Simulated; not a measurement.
# GaIr(100) (Pm-3m bulk, 7 atomic planes (those closer than 0.6 Å count as one), 9 Å, Ga-terminated, slab composition Ga4Ir3): simulated STM

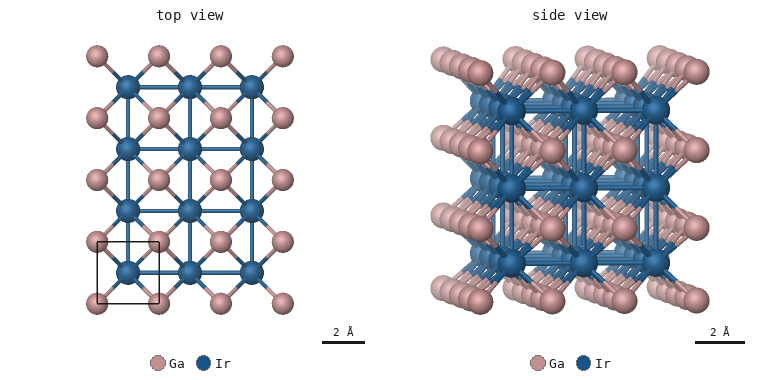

The relaxed structure from above and from the side.

Level of theory: DFT PBE, scalar-relativistic, plane waves, PAW. Cutoff 420 eV, 17 × 17 k-points, Gaussian smearing 0.1 eV, dipole correction. The slab is a cut without reconstruction beyond its cell, at the source's lattice constants, with its lower half held fixed and the rest relaxed. Relaxation changes the spacing of inner planes by up to 8 %, all the same way; the held half keeps the source's spacing. No spin polarisation. Spin–orbit coupling is left out; with Ir it can shift levels and gaps. The run couldn't confirm all of its levels under its output density. The run warns that the functional's potential is rough in the thin density of the vacuum, where the tip is; weak contrasts and barriers may feel it.

The STM signal is simulated in the Tersoff–Hamann approximation. Bias windows are sharp sums over the levels of the k mesh.

Input file:

```yaml
crystal:
  lattice:
    - [3.004, 0.0, 0.0]
    - [0.0, 3.004, 0.0]
    - [0.0, 0.0, 27.012000054]
  atoms:
    - { symbol: Ga, position: [0.0, 0.0, 0.3331852503] }
    - { symbol: Ir, position: [0.5, 0.5, 0.3887901702] }
    - { symbol: Ga, position: [0.0, 0.0, 0.4443950801] }
    - { symbol: Ir, position: [0.5, 0.5, 0.5037198329] }
    - { symbol: Ga, position: [0.0, 0.0, 0.5635342668] }
    - { symbol: Ir, position: [0.5, 0.5, 0.6222768459] }
    - { symbol: Ga, position: [0.0, 0.0, 0.6833986159] }
basis:
  ecutwfc: 420.0
  fft_grid_basis: typed
kpoints:
  mp_grid: { grid: [17, 17, 1] }
hamiltonian:
  xc: pbe
  pseudopotentials: { kind: paw }
scf:
  occupations: { method: gaussian, width: 0.1 }
output:
  forces: true
  eigenvalues: true
  band_densities:
    - { e_range: [-2.0, -1.0] }
    - { e_range: [-1.0, -0.5] }
    - { e_range: [-0.5, -0.25] }
    - { e_range: [-0.25, 0.0] }
    - { e_range: [0.0, 0.25] }
    - { e_range: [0.25, 0.5] }
    - { e_range: [0.5, 1.0] }
    - { e_range: [1.0, 1.5] }
  band_residual_tolerance: 1.0e-05
  write_potential: true
  elf: true
  write_density: true
  volumetric_format: npy
efield:
  axis: 3
  dipole_correction: true
  ramp_width: 0.04
checkpoint:
  read: start.run
  write: ck
  compress: false
  write_wavefunctions: false
  write_every: 100000
```

Launched as:

```sh
dft run input.yaml --threads 1 --pin off --max-ram 2211MiB --backend cpu --events-out ev --progress --plain --runs-dir out
```

Cost without the relaxation before it: 3.7 min on 1 thread of Arm Neoverse N1, with other jobs on the host, peak memory 0.73 GiB.

Part 1: One image

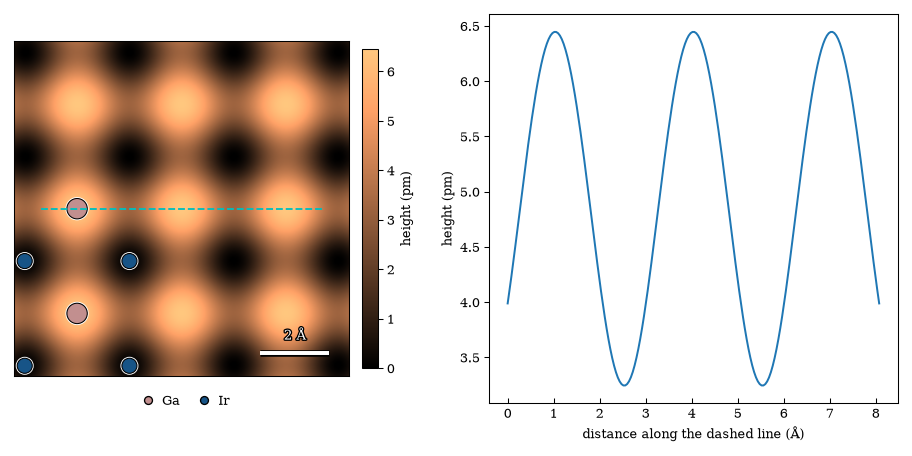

Constant-current image at a set point of 7.3 × 10⁻⁶ e/Å³ of this surface, sample bias −2.00 V. The atoms seen from above are drawn over one corner (deeper ones smaller). The right panel is the profile along the dashed line.

Question: Which atoms or sites appear bright, which dark, and how strong is the contrast?

Answer: The brightest spots lie over the top Ga atoms; the darkest points are over the sites above the Ir atoms 1.7 Å below the top plane. The corrugation is 6 pm at a mean tip height of 5.0 Å. So weak a contrast (6 pm) depends on the k-mesh and on the tip.

Part 2: Approach curves

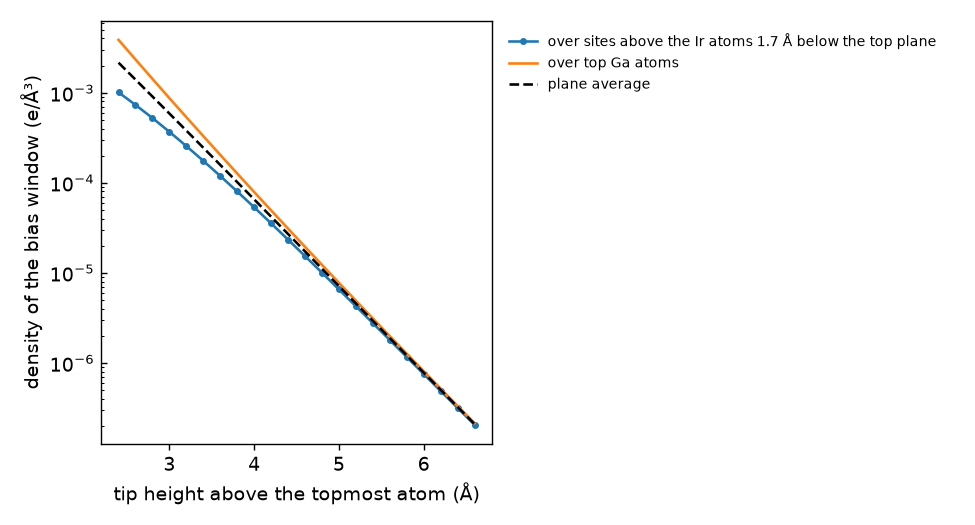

Approach curves over this surface at a sample bias of +1.00 V.

Question: Estimate the decay constant and the apparent barrier, and compare with the vacuum level, which the run puts 4.55 eV above zero bias.

Answer: Near 4 Å the plane average falls as exp(−2.21 z/Å), a factor of 9.1 per ångström, which gives an apparent barrier of 4.6 eV (0.952 eV Å² times the slope squared). The upper edge of the window lies 3.55 eV under the vacuum level. The apparent barrier is above 3.55 eV. At 4 Å the 0.50 eV of states nearest the upper edge carry 42 % of the density.

Part 3: States by depth

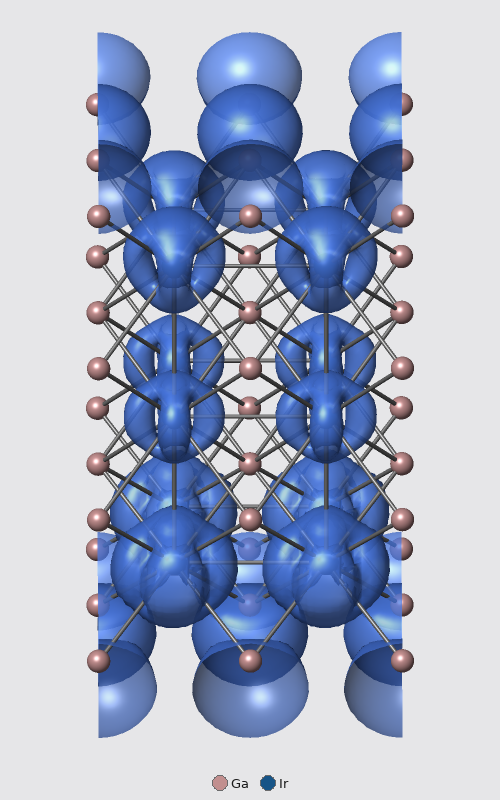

Density of all states between +0.25 and +0.50 eV (zero: the Fermi level) of this surface: blue isosurface at 1.3 × 10⁻² e/Å³, seen from the side, tilted.

The picture shows the smooth PAW orbitals' density alone; the shares below count all of it.

Question: How is this energy window spread over the atomic planes?

Answer: The window holds 1.1 states per cell. Shares by plane (space cut midway between planes), top to bottom: Ga 19 %, Ir 13 %, Ga 4 %, Ir 10 %, Ga 6 %, Ir 24 %, Ga 25 %; the outer planes' shares include the vacuum, and density in a gap between layers is shared out between the planes on either side. The outer planes of both faces hold more than their share.
